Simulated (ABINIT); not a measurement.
A series of runs on Diamond (Fd-3m, 2 atoms a cell).

The structure is cubic, space group Fd-3m (No. 227). The conventional cell has a = 3.567 Å, b = 3.567 Å, c = 3.567 Å, α = 90.00°, β = 90.00°, γ = 90.00°. C has 4 C at 1.54 Å nearest.

```xyz
2
Lattice="0.0000 1.7834 1.7834 1.7834 0.0000 1.7834 1.7834 1.7834 0.0000" Properties=species:S:1:pos:R:3 pbc="T T T"
C     0.0000    0.0000    0.0000
C     0.8917    0.8917    0.8917
```

The cell and positions come from the Crystallography Open Database and are kept as given unless a step says otherwise.

One G0W0 run on LDA (8×8×8 mesh, 66 bands, screening to 244.9 eV, Godby-Needs plasmon pole) corrected all points of the mesh. The rows give the lowest empty level at some of them and its correction, each set counted from its own valence top. Program: ABINIT 10.8.3.

```csv
k point,LDA level (eV),correction (eV)
"(0.375, 0.375, 0.000)",4.142,1.474
"(0.500, 0.250, 0.000)",6.068,1.603
"(-0.125, 0.125, 0.000)",6.715,1.912
"(-0.375, 0.375, 0.125)",7.497,1.668
"(-0.250, 0.125, 0.000)",8.082,1.979
"(-0.250, 0.500, 0.250)",10.5,1.863
```

Question: Fit the values against the LDA level by a straight line and predict the withheld point, (0.375, 0.250, 0.000) (LDA level = 5.172). How good is the prediction?

Least squares: the means are x = 7.167 and y = 1.750 eV; Σ(x − x̄)(y − ȳ) = 1.481 and Σ(x − x̄)² = 22.59, so the slope is 0.06555.

correction: 1.280 +0.0655 x eV, with an r.m.s. residual of 0.129 eV. It predicts 1.619 eV; the run gave 1.587 eV, a miss of −0.032 eV, 6 % of the range of the series. The miss is well under the scatter of the fit, which is partly luck.

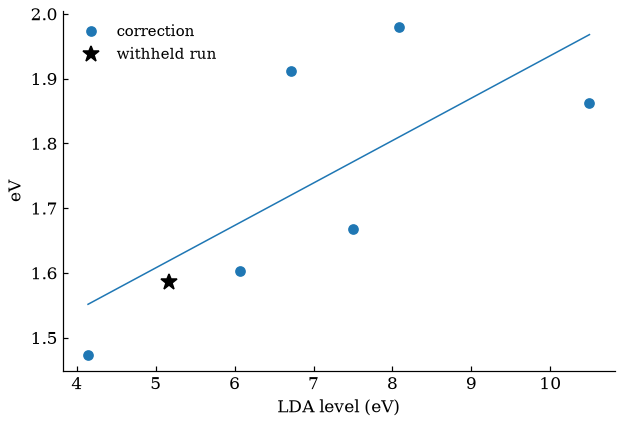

The fit and the withheld run.

A rigid shift has slope zero. Here the lowest empty band is stretched by 6.6 %, and over these points the correction spans 0.51 eV. The scatter about the line shows that the correction follows the character of each state, not its energy alone.

Limits: not at the basis limit.

Wall times in the study that this comes from, which may hold more runs than are used here (ABINIT, LDA, C, 2 atoms, cutoff 37 Ha), all on 8 MPI ranks of Arm Neoverse N1, shared host:

| run | k-mesh | bands | screening cutoff | frequencies | wall time |
| --- | --- | --- | --- | --- | --- |
| SCF | 10×10×10 | – | – | – | 3.5 s |
| states at fixed density | 8×8×8 | 74 | – | – | 8.1 s |
| screening | 8×8×8 | 66 | 9 Ha | plasmon pole | 77 s |
| G0W0 self-energy | 8×8×8 | 66 | 9 Ha | plasmon pole | 9.4 min |

Each time is that of one step. Some steps read the files of earlier runs, which need not all be listed here.

[Paths, hosts, dates, memory and timing lines, banners, echoed tables and standing remarks are left out of the program output.]

[Logs are printed without paths, hosts, clocks, repeated set-up lines and the standing remarks that a program may print on its own settings, such as how far it seeks lower states.]

[Runs of the session that timed out or met a known fault of the program may be left out.]

[Hosts, paths, dates, database ids (printed as entryN), source tags and the programs' standing remarks are cut or masked in the printed files.]

[G0W0 gaps are taken among the corrected bands and points alone; a level outside them can change the order at an edge.]

[Where the unnamed code stands beside ABINIT at settings called matched, ABINIT's density can come from a denser mesh and the files from another edition; pairs whose starting gaps differed by over 0.03 eV were left out, so agreement reads better than it is.]
